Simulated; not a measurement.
# Single-point calculation of C2H5Cu

The run: single-point calculation of C2H5Cu (Cu(C2H4)H), multiplicity 7. Method and program: UKS BLYP-d4/6-31G*.

Some settings of this run were made unusual or wrong on purpose. The geometry comes from this level: r2SCAN-D4/def2-TZVP.

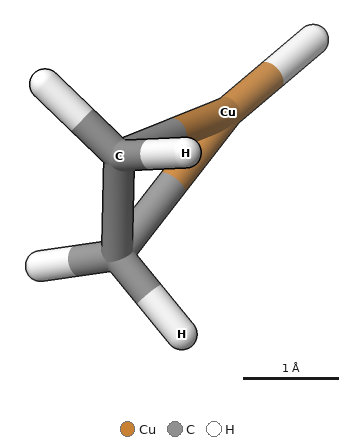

*The structure as given in the input (stick view, seen at a tilt). Sticks mark near contacts.*

### Input
```yaml
crystal:
  periodic: [false, false, false]
  atoms:
    - {symbol: Cu, position_ang: [-0.003024, 0.004481, -1.315304]}
    - {symbol: C, position_ang: [-0.386184, 0.559494, 0.638581]}
    - {symbol: C, position_ang: [0.387896, -0.562077, 0.632555]}
    - {symbol: H, position_ang: [0.053609, 1.548703, 0.723854]}
    - {symbol: H, position_ang: [-1.467074, 0.499172, 0.723794]}
    - {symbol: H, position_ang: [-0.051302, -1.552035, 0.712865]}
    - {symbol: H, position_ang: [1.469267, -0.502575, 0.712940]}
    - {symbol: H, position_ang: [-0.003177, 0.004837, -2.829286]}
basis:
  gaussian: {orbitals: "6-31G*"}
magnetization: {spin_polarized: true, initial_magnetization: 6}
hamiltonian: {xc: {name: BLYP}, dispersion: d4}
scf: {omitted_lower_state_checks: [starts]}
```

Machine: 4 threads of Arm Neoverse V1, 23 GiB of memory available, shared host.

Command:
```bash
dft run in.yaml --threads 4 --pin off --events-out ev --progress --plain --max-ram 3916MiB
```

### The program's output
```
Functional definition: BLYP
  name "BLYP"
  cite "Becke, Phys. Rev. A 38, 3098 (1988) doi:10.1103/PhysRevA.38.3098"
  cite "Lee, Yang & Parr, Phys. Rev. B 37, 785 (1988) doi:10.1103/PhysRevB.37.785"
  parameter beta = 0.0042
  parameter a = 0.04918
  parameter b = 0.132
  parameter c = 0.2533
  parameter d = 0.349
  exchange = b88_x(beta = beta)
  correlation = lyp_c(a = a, b = b, c = c, d = d)
these checks for a lower state are left out or cut short: starts
920 factors; their error is unknown
mean field evaluation 1: about -46709.6962 eV, gradient 1.3e2 eV
mean field evaluation 2: about -46351.8404 eV, gradient 2.9e2 eV
mean field evaluation 4: about -46707.1278 eV, gradient 9.4e1 eV
mean field evaluation 8: about -46772.6230 eV, gradient 3.9e0 eV
mean field evaluation 16: about -46772.6460 eV, gradient 1.7e-1 eV
mean field evaluation 32: about -46772.6461 eV, gradient 6.0e-5 eV
mean field -46772.64612675 eV, -1718.8630415199 hartree, gradient 8.9e-6 eV, S^2 12.004602; 0 other end points of the search recorded, 0 dependent functions left out
reference -46772.64648058 eV, -1718.8630545230 hartree; 26, 20 occupied and 50, 56 virtual orbitals, 920 factors
Total energy: -46772.92703566 eV, -1718.8733647320 hartree
Checks for a lower state left out: starts
```

### Outcome

- outcome: converged
- total energy: −46772.9270 eV
- mean-field energy: −46772.6465 eV
- dispersion energy: −0.2806 eV
- ⟨S²⟩: 12.005
- SCF solution under orbital rotations: stable
- wall time: 3.2 s (CPU time 12 s)
- peak memory: 0.31 GiB

### Diagnosis

A setting was made wrong on purpose: spin. The program still converged, but the numbers can't be taken as results for the intended system.
